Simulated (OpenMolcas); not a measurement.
# Run report: Cr³⁺, multiconfigurational calculation

System: Cr³⁺, among 4 point charges of −2.5 e at 1.81 Å, tetrahedron (Td), whose field is part of the energies.
Method: state-averaged CASSCF, active space 3 electrons in the shell 3d, basis ANO-RCC-VDZP, DKH2 scalar Hamiltonian, spin-orbit coupling by RASSI with atomic mean-field integrals (OpenMolcas).

**Output (extracts)**
```
--- SEWARD ---
Basis set label: CR.ANO-RCC...5S4P2D1F.

      Electronic valence basis set:
      ------------------
      Associated Effective Charge  24.000000 au
      Associated Actual Charge     24.000000 au
      Nuclear Model: Point charge

      Shell  nPrim  nBasis  Cartesian Spherical Contaminant
         s      21       5        X
         p      15       4        X
         d      10       2                 X
         f       6       1                 X
                  Relativistic Douglas-Kroll-Hess integrals:
                    - DKH order of Hamiltonian: 2
                    - DKH order of Properties : 0
                  Atomic mean-field integrals
--- RASSCF ---
Wave function specifications:
      -----------------------------

      Number of closed shell electrons          18
      Number of electrons in active shells       3
      Max number of holes in RAS1 space          0
      Max nr of electrons in RAS3 space          0
      Number of inactive orbitals                9
      Number of active orbitals                  5
      Number of secondary orbitals              20
      Spin quantum number                      1.5
      State symmetry                             1
Orbital specifications:
      -----------------------

      Symmetry species                           1
                                                 a
      Frozen orbitals                            0
      Inactive orbitals                          9
      Active orbitals                            5
      RAS1 orbitals                              0
      RAS2 orbitals                              5
      RAS3 orbitals                              0
      Secondary orbitals                        20
      Deleted orbitals                           0
      Number of basis functions                 34
      Number of CSFs                            10
      Number of root(s) required                10
      Iter CI   SX   CI       RASSCF       Energy    max ROT     max BLB   max BLB  Level Ln srch  Step   QN
          iter iter root      energy       change     param      element    value   shift minimum  type update
 Nr of preliminary CI iterations:   1
      Total energies have been shifted. Add                -1000.00 au
        1   1    8    0   -56.28243020    0.00E+00  -1.97E-01*   7  20 1 -3.82E-01*  0.21   0.00    SX    NO
        2   1    8    0   -56.51047679   -2.28E-01*  5.02E-02    8  21 1  1.82E-01*  0.47   0.00    SX    NO
        3   1    7    0   -56.52690963   -1.64E-02*  1.74E-02    9  22 1 -3.10E-02*  0.38   0.00    SX    NO
        4   1    7    0   -56.52817661   -1.27E-03*  4.62E-03    9  22 1  1.54E-02*  0.41   0.00    SX    NO
        5   1    7    0   -56.52831294   -1.36E-04* -1.40E-03    8  21 1 -4.12E-03*  0.40   0.78    QN   YES
        6   1    6    0   -56.52832899   -1.60E-05*  2.20E-04    9  10 1  3.70E-04*  0.40   1.07    QN   YES
        7   1    6    0   -56.52832938   -3.83E-07*  7.21E-05    9  10 1  1.26E-04*  0.40   1.28    QN   YES
        8   1    5    0   -56.52832941   -2.97E-08* -5.59E-06    7  11 1  1.67E-05   0.40   1.06    QN   YES
        9   1    3    0   -56.52832941   -5.60E-10  -2.34E-06    7  11 1  3.66E-06   0.40   1.32    QN   YES
      Convergence after  9 iterations
       10   1    3    0   -56.52832941   -5.37E-11  -2.34E-06    9  23 1 -3.28E-07   0.40   1.32    QN   YES
      Natural orbitals and occupation numbers for root  1
      sym 1:   0.026496   0.026496   0.973504   0.973504   1.000000
      Natural orbitals and occupation numbers for root  2
      sym 1:   0.075143   0.924857   0.924857   0.075143   1.000000
      Natural orbitals and occupation numbers for root  3
      sym 1:   0.955700   0.044300   1.000000   0.044300   0.955700
::    RASSCF root number  1 Total energy:  -1056.56004643
::    RASSCF root number  2 Total energy:  -1056.56004643
::    RASSCF root number  3 Total energy:  -1056.56004643
::    RASSCF root number  4 Total energy:  -1056.54849491
::    RASSCF root number  5 Total energy:  -1056.54849491
::    RASSCF root number  6 Total energy:  -1056.54849491
::    RASSCF root number  7 Total energy:  -1056.53462170
::    RASSCF root number  8 Total energy:  -1056.47434945
::    RASSCF root number  9 Total energy:  -1056.47434945
::    RASSCF root number 10 Total energy:  -1056.47434945
--- RASSCF ---
Wave function specifications:
      -----------------------------

      Number of closed shell electrons          18
      Number of electrons in active shells       3
      Max number of holes in RAS1 space          0
      Max nr of electrons in RAS3 space          0
      Number of inactive orbitals                9
      Number of active orbitals                  5
      Number of secondary orbitals              20
      Spin quantum number                      0.5
      State symmetry                             1
Orbital specifications:
      -----------------------

      Symmetry species                           1
                                                 a
      Frozen orbitals                            0
      Inactive orbitals                          9
      Active orbitals                            5
      RAS1 orbitals                              0
      RAS2 orbitals                              5
      RAS3 orbitals                              0
      Secondary orbitals                        20
      Deleted orbitals                           0
      Number of basis functions                 34
      Number of CSFs                            40
      Number of root(s) required                40
      Iter CI   SX   CI       RASSCF       Energy    max ROT     max BLB   max BLB  Level Ln srch  Step   QN
          iter iter root      energy       change     param      element    value   shift minimum  type update
 Nr of preliminary CI iterations:   1
      Total energies have been shifted. Add                -1000.00 au
        1   1    7    0   -56.41621308    0.00E+00  -1.60E-02   14  27 1 -1.33E-02*  0.40   0.00    SX    NO
        2   1    7    0   -56.41751528   -1.30E-03*  1.64E-03    9  21 1 -1.62E-02*  0.37   0.00    SX    NO
        3   1    7    0   -56.41764180   -1.27E-04*  1.67E-03    3  20 1 -1.63E-03*  0.38   0.00    SX    NO
        4   1    6    0   -56.41765542   -1.36E-05*  2.64E-04    9  21 1 -1.71E-03*  0.38   0.00    SX    NO
        5   1    6    0   -56.41765695   -1.54E-06*  1.91E-04    9  21 1  2.18E-04*  0.38   0.87    QN   YES
        6   1    5    0   -56.41765715   -1.96E-07*  5.78E-05    3  20 1 -2.32E-05   0.38   1.20    QN   YES
        7   1    4    0   -56.41765716   -7.32E-09  -2.89E-06    9  26 1  2.99E-06   0.38   1.02    QN   YES
      Convergence after  7 iterations
        8   1    4    0   -56.41765716   -4.39E-11  -2.89E-06    9  26 1  8.63E-07   0.38   1.02    QN   YES
      Natural orbitals and occupation numbers for root  1
      sym 1:   1.631390   0.156918   0.182564   0.112575   0.916552
      Natural orbitals and occupation numbers for root  2
      sym 1:   0.118807   0.188797   0.916552   0.144454   1.631390
      Natural orbitals and occupation numbers for root  3
      sym 1:   1.088719   0.356384   0.668002   0.356333   0.530562
::    RASSCF root number  1 Total energy:  -1056.48432575
::    RASSCF root number  2 Total energy:  -1056.48432575
::    RASSCF root number  3 Total energy:  -1056.47702533
::    RASSCF root number  4 Total energy:  -1056.47702533
::    RASSCF root number  5 Total energy:  -1056.47702533
::    RASSCF root number  6 Total energy:  -1056.47649593
::    RASSCF root number  7 Total energy:  -1056.47649593
::    RASSCF root number  8 Total energy:  -1056.47649593
::    RASSCF root number  9 Total energy:  -1056.47144046
::    RASSCF root number 10 Total energy:  -1056.45382128
::    RASSCF root number 11 Total energy:  -1056.45382128
::    RASSCF root number 12 Total energy:  -1056.45382128
::    RASSCF root number 13 Total energy:  -1056.44909351
::    RASSCF root number 14 Total energy:  -1056.44909351
::    RASSCF root number 15 Total energy:  -1056.44909351
::    RASSCF root number 16 Total energy:  -1056.44901498
::    RASSCF root number 17 Total energy:  -1056.44901498
::    RASSCF root number 18 Total energy:  -1056.44901498
::    RASSCF root number 19 Total energy:  -1056.44490074
::    RASSCF root number 20 Total energy:  -1056.44490074
::    RASSCF root number 21 Total energy:  -1056.43821217
::    RASSCF root number 22 Total energy:  -1056.43821217
::    RASSCF root number 23 Total energy:  -1056.43821217
::    RASSCF root number 24 Total energy:  -1056.43593829
::    RASSCF root number 25 Total energy:  -1056.43593829
::    RASSCF root number 26 Total energy:  -1056.43346259
::    RASSCF root number 27 Total energy:  -1056.43346259
::    RASSCF root number 28 Total energy:  -1056.43346259
::    RASSCF root number 29 Total energy:  -1056.37388389
::    RASSCF root number 30 Total energy:  -1056.37388389
--- RASSI ---
SPIN-FREE ENERGIES:
  (Shifted by EMIN (a.u.) =      -1056.5600464254)

 SF State       Relative EMIN(au)   Rel lowest level(eV)    D:o, cm**(-1)      L_eff

     1             0.0000000000        0.0000000000              0.0000         2.9
     2             0.0000000000        0.0000000000              0.0000         2.9
     3             0.0000000000        0.0000000000              0.0000         2.9
     4             0.0115515130        0.3143326812           2535.2641         3.0
     5             0.0115515130        0.3143326812           2535.2641         3.0
     6             0.0115515130        0.3143326812           2535.2641         3.0
     7             0.0254247281        0.6918420972           5580.0828         3.0
    11             0.0757206745        2.0604645198          16618.7671         4.0
    12             0.0757206745        2.0604645198          16618.7671         4.0
    13             0.0830210925        2.2591190135          18221.0237         3.9
    14             0.0830210925        2.2591190135          18221.0237         3.9
    15             0.0830210925        2.2591190135          18221.0237         3.9
    16             0.0835504916        2.2735246988          18337.2134         4.1
    17             0.0835504916        2.2735246988          18337.2134         4.1
    18             0.0835504916        2.2735246988          18337.2134         4.1
    10             0.0856969722        2.3319334103          18808.3114         1.0
     8             0.0856969722        2.3319334103          18808.3114         1.0
     9             0.0856969722        2.3319334103          18808.3114         1.0
    19             0.0886059624        2.4110910667          19446.7609         3.9
    20             0.1062251445        2.8905334369          23313.7244         2.8
    21             0.1062251445        2.8905334369          23313.7244         2.8
    22             0.1062251445        2.8905334369          23313.7244         2.8
    23             0.1109529195        3.0191827464          24351.3511         4.8
    24             0.1109529195        3.0191827464          24351.3511         4.8
    25             0.1109529195        3.0191827464          24351.3511         4.8
    26             0.1110314477        3.0213196088          24368.5861         4.5
    27             0.1110314477        3.0213196088          24368.5861         4.5
    28             0.1110314477        3.0213196088          24368.5861         4.5
    29             0.1151456881        3.1332737945          25271.5575         4.7
    30             0.1151456881        3.1332737945          25271.5575         4.7
    31             0.1218342507        3.3152788526          26739.5273         4.0
    32             0.1218342507        3.3152788526          26739.5273         4.0
    33             0.1218342507        3.3152788526          26739.5273         4.0
    34             0.1241081340        3.3771543719          27238.5870         2.4
    35             0.1241081340        3.3771543719          27238.5870         2.4
    36             0.1265838383        3.4445217165          27781.9412         2.8
    37             0.1265838383        3.4445217165          27781.9412         2.8
    38             0.1265838383        3.4445217165          27781.9412         2.8
    39             0.1861625354        5.0657406540          40857.9538         3.0
    40             0.1861625354        5.0657406540          40857.9538         3.0
Eigenvalues of complex Hamiltonian:
   -----------------------------------
  (Shifted by EMIN (a.u.) =      -1056.5600464254)

 SO State       Relative EMIN(au)   Rel lowest level(eV)    D:o, cm**(-1)     J-value

     1            -0.0012698687        0.0000000000              0.0000         2.0
     2            -0.0012698687        0.0000000000              0.0000         2.0
     3            -0.0012698687        0.0000000000              0.0000         1.9
     4            -0.0012698687        0.0000000000              0.0000         2.0
     5            -0.0010364379        0.0063519759             51.2321         2.2
     6            -0.0010364379        0.0063519759             51.2321         2.2
     7             0.0004648953        0.0472053316            380.7367         3.2
     8             0.0004648953        0.0472053316            380.7367         2.7
     9             0.0004648953        0.0472053316            380.7367         3.2
    10             0.0004648953        0.0472053316            380.7367         2.6
    11             0.0015214974        0.0759569409            612.6340         3.4
    12             0.0015214974        0.0759569409            612.6340         3.4
    13             0.0110384155        0.3349254736           2701.3561         2.5
    14             0.0110384155        0.3349254736           2701.3561         2.5
    15             0.0112157753        0.3397516818           2740.2821         2.5
    16             0.0112157753        0.3397516818           2740.2821         2.5
    17             0.0112157753        0.3397516818           2740.2821         2.7
    18             0.0112157753        0.3397516818           2740.2821         2.7
    19             0.0118980871        0.3583183308           2890.0322         2.9
    20             0.0118980871        0.3583183308           2890.0322         2.9
    21             0.0120856560        0.3634223418           2931.1989         3.4
    22             0.0120856560        0.3634223418           2931.1989         3.4
    23             0.0120856560        0.3634223418           2931.1989         2.8
    24             0.0120856560        0.3634223418           2931.1989         2.8
    25             0.0255827177        0.7306960985           5893.4615         2.7
    26             0.0255827177        0.7306960985           5893.4615         3.1
    27             0.0255827177        0.7306960985           5893.4615         3.1
    28             0.0255827177        0.7306960985           5893.4615         2.7
    29             0.0755421278        2.0901609049          16858.2846         2.8
    30             0.0755421278        2.0901609049          16858.2846         2.8
    31             0.0755421278        2.0901609049          16858.2846         3.4
    32             0.0755421278        2.0901609049          16858.2846         3.4
    33             0.0820874949        2.2682694160          18294.8266         2.7
    34             0.0820874949        2.2682694160          18294.8266         2.7
    35             0.0828408102        2.2887681699          18460.1602         3.2
    36             0.0828408102        2.2887681699          18460.1602         3.2
    37             0.0829918190        2.2928773284          18493.3028         3.1
    38             0.0829918190        2.2928773284          18493.3028         3.1
    39             0.0829918190        2.2928773284          18493.3028         3.5
    40             0.0829918190        2.2928773284          18493.3028         3.5
    41             0.0843841213        2.3307638058          18798.8779         3.0
Weights of the five most important spin-orbit-free states for each spin-orbit state.

 SO State  Total energy (au)           Spin-free states, spin, and weights
 -------------------------------------------------------------------------------------------------------
    1        -0.001270       3 1.5  0.3809    2 1.5  0.3491    1 1.5  0.2501    4 1.5  0.0089    5 1.5  0.0073
    2        -0.001270       2 1.5  0.3580    3 1.5  0.3575    1 1.5  0.2647    4 1.5  0.0092    6 1.5  0.0061
    3        -0.001270       1 1.5  0.4005    2 1.5  0.3072    3 1.5  0.2725    6 1.5  0.0097    5 1.5  0.0056
    4        -0.001270       1 1.5  0.3915    3 1.5  0.2960    2 1.5  0.2926    5 1.5  0.0089    6 1.5  0.0068
    5        -0.001036       3 1.5  0.3320    1 1.5  0.3320    2 1.5  0.3320    6 1.5  0.0013    4 1.5  0.0013
    6        -0.001036       2 1.5  0.3320    3 1.5  0.3320    1 1.5  0.3320    5 1.5  0.0013    6 1.5  0.0013
    7         0.000465       3 1.5  0.5439    1 1.5  0.2863    2 1.5  0.1567    5 1.5  0.0047    4 1.5  0.0045
    8         0.000465       2 1.5  0.5641    1 1.5  0.2833    3 1.5  0.1395    6 1.5  0.0048    4 1.5  0.0043
    9         0.000465       3 1.5  0.4673    1 1.5  0.4038    2 1.5  0.1157    5 1.5  0.0048    4 1.5  0.0043
   10         0.000465       2 1.5  0.4794    1 1.5  0.3424    3 1.5  0.1651    6 1.5  0.0050    4 1.5  0.0040
   11         0.001521       1 1.5  0.3316    3 1.5  0.3316    2 1.5  0.3316    5 1.5  0.0016    4 1.5  0.0016
   12         0.001521       2 1.5  0.3316    1 1.5  0.3316    3 1.5  0.3316    4 1.5  0.0016    6 1.5  0.0016
```

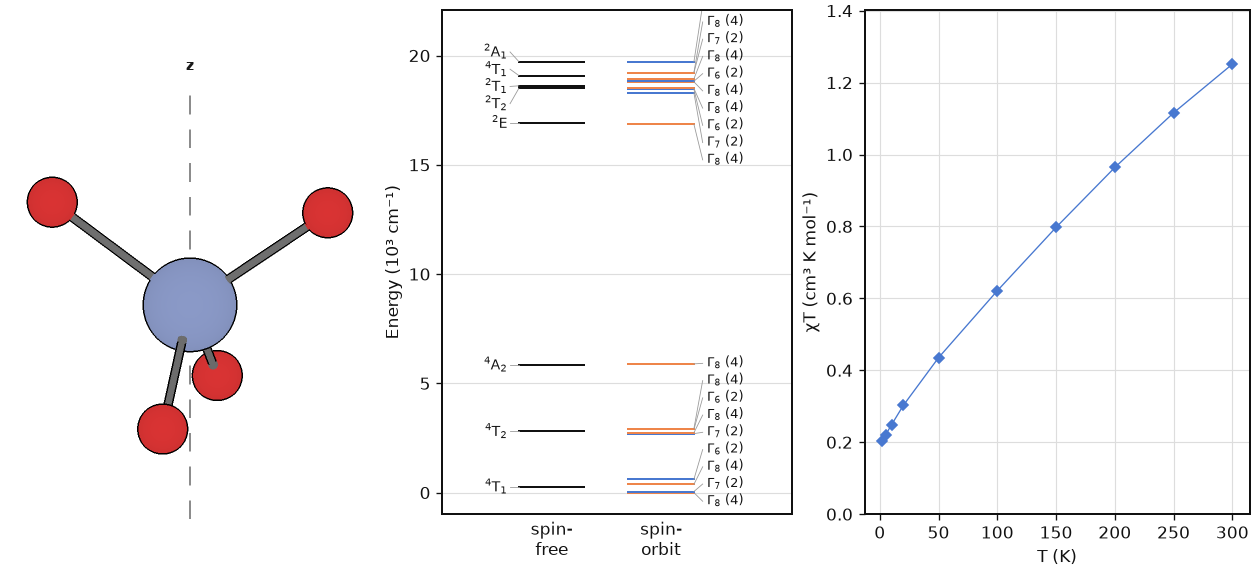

*Cr³⁺ (3d³) among 4 point charges of −2.5 e at 1.81 Å, arranged as: tetrahedron (Td), with its levels and susceptibility. Labels give the representation in O, Td, D4 or D3 as the site allows (double group for half-integer spin) where it could be assigned and, in brackets, the degeneracy; spin-free states, where drawn, share the zero of the spin-orbit levels. Powder susceptibility by Van Vleck's formula.*

The ground level is Γ₈, 4-fold degenerate, 100 % from states of spin multiplicity 4. The next level lies at 51 cm⁻¹ (Γ₇). The lowest spin-free state is ⁴T₁, from the free-ion F term; of the same spin there follow at 2,540 cm⁻¹ (⁴T₂), 5,580 cm⁻¹ (⁴A₂) and 18,800 cm⁻¹ (⁴T₁) above it. χT is 0.204 cm³ K mol⁻¹ at 2 K and 1.25 at 300 K, an effective moment of 3.16 μB.

**The input**
```
&GATEWAY
Coord
1

Cr 0.0 0.0 0.0
Basis=ANO-RCC-VDZP
Group=NoSym
NoMove
AngMom=0.0 0.0 0.0
AMFI
XField
4 Angstrom 0
1.045004 1.045004 1.045004 -2.500000
1.045004 -1.045004 -1.045004 -2.500000
-1.045004 1.045004 -1.045004 -2.500000
-1.045004 -1.045004 1.045004 -2.500000
&SEWARD
&RASSCF
FileOrb=start.orb
Symmetry=1
Spin=4
nActEl=3 0 0
Inactive=9
Ras2=5
CIRoot=10 10 1
SDav=10
CIMx=300
Iter=120 100
PrWF=0.3
OrbListing=Nothing
MaxOrb=0
>>> COPY $Project.JobIph JOB001
&RASSCF
FileOrb=start.orb
Symmetry=1
Spin=2
nActEl=3 0 0
Inactive=9
Ras2=5
CIRoot=40 40 1
SDav=40
CIMx=300
Iter=120 100
PrWF=0.3
OrbListing=Nothing
MaxOrb=0
>>> COPY $Project.JobIph JOB002
&RASSI
NrOfJobIphs=2 10 40
1 2 3 4 5 6 7 8 9 10
1 2 3 4 5 6 7 8 9 10 11 12 13 14 15 16 17 18 19 20 21 22 23 24 25 26 27
28 29 30 31 32 33 34 35 36 37 38 39 40
IphNames
JOB001
JOB002
EJob
SpinOrbit
DIPRint=1.0
SOCoupling=1000.0
Subsets=2
Property=9
'ANGMOM' 1 'ANGMOM' 2 'ANGMOM' 3 'MLTPL  1' 1 'MLTPL  1' 2 'MLTPL  1' 3
'AMFI' 1 'AMFI' 2 'AMFI' 3
SOProperty=3
'ANGMOM' 1 'ANGMOM' 2 'ANGMOM' 3
```

The file start.orb holds starting orbitals from an earlier step. A driver script formed the levels outside the program, from RASSI's spin-orbit matrix and the active-space energies, averaged over the components of each term or state.

**Results in brief**

```
                                 quantity                      value
                                  outcome                  converged
      energy of the lowest spin-free term        −1056.56005 hartree
    energy of the lowest spin-orbit level        −1056.56132 hartree
largest spread among components of a term                   0.0 cm⁻¹
                                 hardware  1 CPU thread, shared host
                                wall time                      7.3 s
```

**Remarks**

Without dynamic correlation the splittings between terms come out too large, often by 20 to 50 %. To bear in mind: point charges lack covalency, field too small at true ligand charges.
